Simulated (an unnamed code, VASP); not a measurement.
# CePd3: VASP beside the unnamed code

Wanted: the spread between two codes on one cell, functional and k mesh.

Main program and level: unnamed code; plane waves, with VASP 6.6.1 beside it; relaxation of cell and atoms at PBE and relaxation of cell and atoms at r2SCAN with rVV10.

In doubt: a part-filled 4f shell, where there is one, can sit in one of many states, so energies may not be the lowest and differences between runs may mislead; derivatives with an open 4f shell can jump between states, which bears on forces and vibrations.

## (1) The starting structure

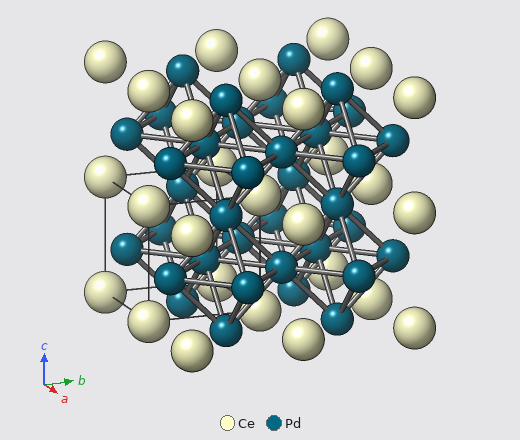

The starting structure, seen slightly off an axis (cerium light yellow, palladium blue). 2×2×2 cells are drawn. Some periodic images of atoms are drawn too.

Structure file:

```cif
data_structure
_symmetry_space_group_name_H-M 'P 1'
_symmetry_Int_Tables_number 1
_cell_length_a 4.1797
_cell_length_b 4.1797
_cell_length_c 4.1797
_cell_angle_alpha 90.000
_cell_angle_beta 90.000
_cell_angle_gamma 90.000
_cell_volume 73.02
loop_
_atom_site_label
_atom_site_type_symbol
_atom_site_fract_x
_atom_site_fract_y
_atom_site_fract_z
_atom_site_occupancy
Ce1 Ce 0.00000 0.00000 0.00000 1
Pd2 Pd 0.50000 0.50000 0.00000 1
Pd3 Pd 0.00000 0.50000 0.50000 1
Pd4 Pd 0.50000 0.00000 0.50000 1
```

## (2) the unnamed code: relaxation of cell and atoms, PBE

The unnamed code runs on its default PAW (the set named soft_2) files.

The relaxed volume is the usual yardstick between codes: its relative difference is about their pressure difference at one cell divided by the bulk modulus.

input.yaml

```yaml
crystal:
  lattice:
    - [4.1796889315, 0.0, 0.0]
    - [0.0, 4.1796889315, 0.0]
    - [0.0, 0.0, 4.1796889315]
  atoms:
    - { symbol: Ce, position: [0.0, 0.0, 0.0], spin: 1.0 }
    - { symbol: Pd, position: [0.5, 0.5, 0.0] }
    - { symbol: Pd, position: [0.0, 0.5, 0.5] }
    - { symbol: Pd, position: [0.5, 0.0, 0.5] }
hamiltonian:
  xc: pbe
  pseudopotentials: { kind: paw }
magnetization:
  spin_polarized: true
kpoints:
  mp_grid: { grid: [8, 8, 8] }
scf:
  occupations: { method: methfessel_paxton, width: 0.15 }
relax:
  f_tol: 0.01
  max_steps: 60
  cell: { stress_tol: 0.05 }
output:
  forces: true
  stress: true
  write_density: true
  write_potential: true
  elf: true
  volumetric_format: npy
```

Started as:

```console
dft run input.yaml --threads 4 --pin off --max-ram 9216MiB --backend cpu --events-out ev --progress --plain --runs-dir out
```

Numbers of over 12 decimals in the logs are rounded to 6 here.

The log of the run:

```text
band count auto-derived: 43 (N_el = 66.0; filled up to band 33; 41 by the electrons, moments and atoms)
Engine: dft, aarch64-unknown-linux-gnu
Pseudopotentials: kind: paw
Pseudopotential: Ce, paw, valence charge 12, recommended cutoff 420 eV (normal), Ce.paw
Pseudopotential: Pd, paw, valence charge 18, recommended cutoff 420 eV (normal), Pd.paw
Functional definition: PBE
  parameter kappa = 0.804
  parameter beta = 0.066725
  exchange = pbe_x(kappa = kappa, mu = beta*pi^2/3)
  correlation = pbe_c(beta = beta)
Crystal: 4 atoms, lattice volume = 73.018 Å³
Basis set: ecut = 420 eV, 1365 PW (Γ), exchange–correlation on 60×60×60 points (8 copies of the dense FFT grid, shifted against one another)
Bands: 43, of which v1, the nominal top of the filled ones, is band 33 counted from 1 (32 counted from 0)
Symmetry: 48 space group operations
Space group: Pm-3m (ITA 221), of the structure as read, at distance tolerance 4.2e-5 Å
Magnetic group: BNS 221.92 (UNI 1594), of the structure as read, at distance tolerance 4.2e-5 Å
k-points: 35 of 512
Non-local potential: Ce, projectors of the file, l = 0: 3, l = 1: 2, l = 2: 2, l = 3: 3
Non-local potential: Pd, projectors of the file, l = 0: 2, l = 1: 2, l = 2: 2, l = 3: 1
PAW form: soft (Blöchl's): semilocal exchange-correlation on the pseudo side does not see the compensation charge
PAW one-centre angular grid: Ce, 590 points (default); XC on 64 Gauss nodes
PAW one-centre angular grid: Pd, 590 points (default); XC on 64 Gauss nodes
Initial density: superposition of atomic densities (chi_scale 0.1, normalization cell, long waves kept (reshape's long-wave potential 0.00 eV rms))
Starting moments: Σ|m| = 1 μB on 1 of 4 sites
Initial wavefunctions: pseudopotential atomic-orbital guess
Functional: x = pbe(κ = 0.804, μ = 0.219515), c = pbe(β = 0.066725)
SCF iter   1: F=—  HF=-27510.205054 eV  |F-HF|=—  |Δ(HF+E_count)|=         —  Δρ=1.44e-1 (↑1.44e-1 ↓1.44e-1)  dr2=7.71e1  dr2_m=4.30e-1  M=0.057 μB ∫|m|=0.223 μB  β_m=0.30  ethr=3.10e-3  ⟨swp⟩=5.2  Hψ=9726  notcnv=0
Mixer restart at iter 1: flushing history
preconditioner: auto → Kerker (q_TF=auto, 2.683 Å⁻¹)  [metal: Δε(μ)=0.004 eV  Ē_g=6.634 eV  σ=0.150 eV  W_gap=0.01  n_scr=26 (ndim 8)  ℏωp=27.5 eV  f_vac=0.001  D(μ)=1.94/eV (n_scr^D=18)]
spin=Collinear: Kerker preconditioning applied to the charge; magnetization (m = ρ↑ − ρ↓) channel mixes plain (no charge-response kernel on spin).
SCF iter   2: F=—  HF=-27499.230649 eV  |F-HF|=—  |Δ(HF+E_count)|=    1.10e1  Δρ=5.81e-2 (↑5.79e-2 ↓5.81e-2)  dr2=8.66e0  dr2_m=1.84e-1  M=0.089 μB ∫|m|=0.218 μB  β_m=0.37  ethr=3.10e-3  ⟨swp⟩=3.0  Hψ=6950  notcnv=0  defer=17
SCF iter   3: F=—  HF=-27497.538775 eV  |F-HF|=—  |Δ(HF+E_count)|=    1.69e0  Δρ=2.68e-2 (↑2.22e-2 ↓2.68e-2)  dr2=8.21e-1  dr2_m=3.32e-2  M=0.176 μB ∫|m|=0.263 μB  β_m=0.56  ethr=3.10e-3  ⟨swp⟩=3.0  Hψ=6105  notcnv=0  defer=4
SCF iter   4: F=—  HF=-27497.393254 eV  |F-HF|=—  |Δ(HF+E_count)|=   1.46e-1  Δρ=5.30e-3 (↑5.14e-3 ↓5.30e-3)  dr2=3.66e-2  dr2_m=2.29e-3  M=0.223 μB ∫|m|=0.296 μB  β_m=0.73  ethr=1.24e-3  ⟨swp⟩=3.0  Hψ=5433  notcnv=0  defer=3
SCF iter   5: F=—  HF=-27497.409794 eV  |F-HF|=—  |Δ(HF+E_count)|=   1.65e-2  Δρ=2.87e-3 (↑2.87e-3 ↓1.50e-3)  dr2=2.07e-2  dr2_m=5.52e-4  M=0.234 μB ∫|m|=0.309 μB  β_m=0.86  ethr=5.54e-5  ⟨swp⟩=2.0  Hψ=6014  notcnv=0  defer=2
SCF iter   6: F=—  HF=-27497.419013 eV  |F-HF|=—  |Δ(HF+E_count)|=   9.22e-3  Δρ=1.94e-3 (↑1.94e-3 ↓1.05e-3)  dr2=1.28e-2  dr2_m=5.06e-4  M=0.252 μB ∫|m|=0.331 μB  β_m=0.88  ethr=3.13e-5  ⟨swp⟩=2.0  Hψ=5092  notcnv=0  defer=2
SCF iter   7: F=—  HF=-27497.418378 eV  |F-HF|=—  |Δ(HF+E_count)|=   6.34e-4  Δρ=8.32e-4 (↑8.32e-4 ↓6.03e-4)  dr2=3.47e-3  dr2_m=7.28e-5  M=0.259 μB ∫|m|=0.340 μB  β_m=0.94  ethr=1.94e-5  ⟨swp⟩=2.0  Hψ=4509  notcnv=0  defer=2
SCF iter   8: F=—  HF=-27497.417680 eV  |F-HF|=—  |Δ(HF+E_count)|=   6.98e-4  Δρ=2.54e-4 (↑2.47e-4 ↓2.54e-4)  dr2=2.85e-4  dr2_m=1.24e-5  M=0.263 μB ∫|m|=0.345 μB  β_m=0.97  ethr=5.26e-6  ⟨swp⟩=1.9  Hψ=4285  notcnv=0  defer=2
SCF iter   9: F=—  HF=-27497.417671 eV  |F-HF|=—  |Δ(HF+E_count)|=   9.23e-6  Δρ=5.87e-5 (↑5.87e-5 ↓3.15e-5)  dr2=4.87e-6  dr2_m=2.26e-7  M=0.263 μB ∫|m|=0.345 μB  β_m=0.99  ethr=4.32e-7  ⟨swp⟩=2.0  Hψ=4425  notcnv=0  defer=2
SCF iter  10: F=—  HF=-27497.383229 eV  |F-HF|=—  |Δ(HF+E_count)|=         —  Δρ=1.83e-3 (↑9.85e-4 ↓1.83e-3)  dr2=5.82e-3  dr2_m=2.11e-4  M=0.264 μB ∫|m|=0.363 μB  β_m=0.99  ethr=7.38e-9  ⟨swp⟩=2.2  Hψ=5525  notcnv=0  defer=2
Mixer restart at iter 10: flushing history
iteration 10: the input's own smearing fills from here on; a Gaussian of 0.15 eV has filled iterations ahead of it
SCF iter  11: F=—  HF=-27497.393055 eV  |F-HF|=—  |Δ(HF+E_count)|=   9.83e-3  S|Δr|=    0.00e0  Δρ=7.91e-3 (↑7.91e-3 ↓4.07e-3)  dr2=1.34e-1  dr2_m=2.60e-3  M=0.307 μB ∫|m|=0.415 μB  β_m=0.29  ethr=7.38e-9  ⟨swp⟩=4.7  Hψ=9644  notcnv=0  defer=2  recentre
SCF iter  12: F=—  HF=-27497.383542 eV  |F-HF|=—  |Δ(HF+E_count)|=   9.51e-3  S|Δr|=    0.00e0  Δρ=1.06e-3 (↑9.70e-4 ↓1.06e-3)  dr2=3.17e-3  dr2_m=4.12e-5  M=0.259 μB ∫|m|=0.362 μB  β_m=0.39  ethr=7.38e-9  ⟨swp⟩=4.4  Hψ=9889  notcnv=0  defer=2
[...]
iter 18 did not close the SCF: its close was put off for a magnetic moment that had not settled (scf_convergence_deferred on its scf_iter line)
SCF iter  18: F=-27497.384118 eV  HF=-27497.384118 eV  |F-HF|=4.00e-11  |Δ(HF+E_count)|=   3.40e-9  S|Δr|=    0.00e0  Δρ=1.07e-6 (↑1.07e-6 ↓9.62e-7)  dr2=3.06e-10  dr2_m=6.43e-10  M=0.252 μB ∫|m|=0.353 μB  β_m=0.97  ethr=1.04e-10  ⟨swp⟩=5.8  Hψ=16382  notcnv=0
SCF iter  19: F=-27497.384118 eV  HF=-27497.384118 eV  |F-HF|=6.18e-11  |Δ(HF+E_count)|=  1.71e-10  S|Δr|=    0.00e0  Δρ=1.48e-7 (↑1.48e-7 ↓9.49e-8)  dr2=8.28e-11  dr2_m=1.16e-12  M=0.252 μB ∫|m|=0.353 μB  ethr=1.00e-12  ⟨swp⟩=4.2  Hψ=14017  notcnv=0
SCF 1 converged in 19 iterations: F = -27497.384118 eV  dr2 = 8.28e-11
  greatest PAW one-centre occupation: 0.999 electrons in one spin orbital (limit 2), on the Pd atom at site 1 (counted from 0), in its partial waves of l = 0
relax step   1: F+E_penalty+E_count = -27497.38411843 eV  Δ(F+E_penalty+E_count) = +0.000e0 eV  max|allowed force component| = 4.712e-28 eV/Å  Δτ_max = 0.0000 Å  P = -1.592 GPa  Ω = 73.018 Å³  (19 SCF iters, dr2 threshold 1.00e-7 eV, accepted)
[...]
relax step   2: F+E_penalty+E_count = -27497.37380639 eV  Δ(F+E_penalty+E_count) = +1.031e-2 eV  max|allowed force component| = 2.261e-29 eV/Å  Δτ_max = 0.0000 Å  P = +3.132 GPa  Ω = 70.435 Å³  energy of the carried Pulay correction = +7.070e-4 eV  (8 SCF iters, dr2 threshold 4.00e-7 eV, rejected (line search))
[...]
relax step   3: F+E_penalty+E_count = -27497.38905774 eV  Δ(F+E_penalty+E_count) = -4.939e-3 eV  max|allowed force component| = 1.814e-29 eV/Å  Δτ_max = 0.0000 Å  P = -0.078 GPa  Ω = 72.127 Å³  energy of the carried Pulay correction = +2.411e-4 eV  (11 SCF iters, accepted)
[...]
relax step   4: F+E_penalty+E_count = -27497.38908024 eV  Δ(F+E_penalty+E_count) = -2.250e-5 eV  max|allowed force component| = 1.220e-28 eV/Å  Δτ_max = 0.0000 Å  P = -0.001 GPa  Ω = 72.083 Å³  energy of the carried Pulay correction = +2.530e-4 eV  (6 SCF iters, dr2 threshold 1.51e-8 eV, accepted)
[...]
relax step   5: F+E_penalty+E_count = -27497.38882398 eV  Δ(F+E_penalty+E_count) = +2.563e-4 eV  max|allowed force component| = 4.181e-29 eV/Å  Δτ_max = 0.0000 Å  P = +0.004 GPa  Ω = 72.083 Å³  stress off target by 3.99e-3 GPa  SCF on the basis re-selected at this cell (its energy is not comparable with the rows above)  (7 SCF iters)
basis re-selected at this cell: Δ(F+E_penalty+E_count) = +2.563e-4 eV, ΔP = +0.005 GPa vs the last step (what re-selecting the basis moved, of the pressure what is left beyond the Pulay correction that the steps carried, after the strain that the cell walked since its last selection, with what the two solves' SCF thresholds leave and, on support functions, any second-order correction that the steps lacked; it is no m [...]
SCF converged after 7 iterations
Stability not checked: this state was not tested for a lower state beside it, because cold or Methfessel-Paxton smearing, or corrected tetrahedra, fill the levels in a way that the test cannot read (fill_not_monotonic; see scf.lower_state_search)
Magnetization: 0.2496 μB (33.1248 up, 32.8752 down)
Absolute magnetization: 0.3478 μB (∫|ρ↑−ρ↓|, with the PAW one-centre terms)
Spin contamination: 0.0039 ħ² per cell (⟨S²⟩ above its minimum at these occupations)
Per-site moments (μB) at R_I (Å): [(0.285330, 1.213913), (-0.014940, 1.213913), (-0.014940, 1.213913), (-0.014940, 1.213913)]
Free energy (F): -27497.388824 eV
Harris-Foulkes:  -27497.388824 eV  (|F-HF|=1.09e-11)
Internal energy: -27497.413369 eV  (E = F + TS)
E sigma→0 (E₀):  -27497.394960 eV
Entropy (-TS):   0.024545 eV (6.136 meV/atom)
Fermi energy:    18.512498 eV
Step filling:    the computed levels leave a gap of 0.0112 eV = 0.1 smearing widths at the electron count; against every level under it full and every level over it empty, smearing changes F+E_penalty+E_count by +8.549 meV and its σ→0 estimate by +2.412 meV
--- Per-component energies (eV) ---
  E_band       = -473.233503
  E_kinetic    = 1921.139817
  E_local      = -6477.686654  (includes V_loc(G=0)·N_el)
  E_nonlocal   = 602.278216
  E_hartree    = 2660.907730
  E_xc         = -733.356316
  E_vxc        = -887.923240  (∫ρ·V_xc dr)
  E_paw        = -16727.691183  (= ΣΔE_a)
  E_vpaw       = -952.857899  (= ΣTr[D̂ρ^β])
  E_aug_tail   = 0.000703  (compensation charges beyond the density's cutoff)
  E_ewald      = -8743.005683
  E_smearing   = 0.024545  (= −TS)
  E_closure    = -0.000000  (closes the sum)
  Σ components = -27497.388824   (vs F -27497.388824, Δ=0.00e0)
--- Forces (eV/Å), atoms counted from 1 ---
  atom   1  Ce     0.00000000     0.00000000    -0.00000000
  atom   2  Pd    -0.00000000    -0.00000000     0.00000000
  atom   3  Pd     0.00000000    -0.00000000    -0.00000000
  atom   4  Pd     0.00000000    -0.00000000    -0.00000000
  max |Σ_I F_I| component: 1.36e-28 eV/Å
--- Stress (GPa, compression-positive) ---
        0.003990      -0.000000      -0.000000
       -0.000000       0.003990       0.000000
       -0.000000       0.000000       0.003990
  P = ⅓ Tr σ = 0.0040 GPa (0.040 kbar)
--- Band table (eV; the first three rows and the last of 70) ---
  k-point 0 ↑: bands = [... 29 lower, 17.5532, 17.5532, 17.5532, 18.4427, 18.4427, 18.4427, 18.5257, 18.5257, ... 6 higher]
  k-point 1 ↑: bands = [... 29 lower, 17.2763, 17.2763, 17.5535, 18.4653, 18.4653, 18.4813, 18.4858, 18.5885, ... 6 higher]
  k-point 2 ↑: bands = [... 29 lower, 16.6645, 16.8035, 17.5541, 18.2159, 18.5310, 18.5310, 18.5798, 18.6748, ... 6 higher]
  k-point 34 ↓: bands = [... 29 lower, 17.2368, 17.2368, 17.8351, 18.6592, 18.6592, 18.6592, 18.8298, 18.8298, ... 6 higher]
--- Relaxed structure (4 steps of the walk, 3 accepted, 1 SCFs on fresh bases) ---
  F+E_penalty+E_count = -27497.38882398 eV   max|allowed force component| = 4.181e-29 eV/Å   (the final SCF, on the basis selected at the relaxed cell)
  cell:  # Å, volume = 72.0835 Å³
    - [4.161775, 0, 0]
    - [0, 4.161775, 0.0]
    - [0, 0.0, 4.161775]
  atoms:
    - { symbol: Ce, position: [0, 0, 0] }
    - { symbol: Pd, position: [0.500000, 0.500000, 0] }
    - { symbol: Pd, position: [0, 0.500000, 0.500000] }
    - { symbol: Pd, position: [0.500000, 0, 0.500000] }
```

The job ended after 18 s (4 threads of Arm Neoverse V2, shared host; peak memory 0.52 GiB; 68 s of CPU time).

(Continued in part 2 of 3.)

[Lines on the potential files, build, host, timing and source positions are cut from VASP's logs without a mark.]

[Logs are printed without paths, hosts, clocks, repeated set-up lines and the standing remarks that a program may print on its own settings, such as how far it seeks lower states.]

[Hosts, paths, dates, database ids (printed as entryN), source tags and the programs' standing remarks are cut or masked in the printed files.]
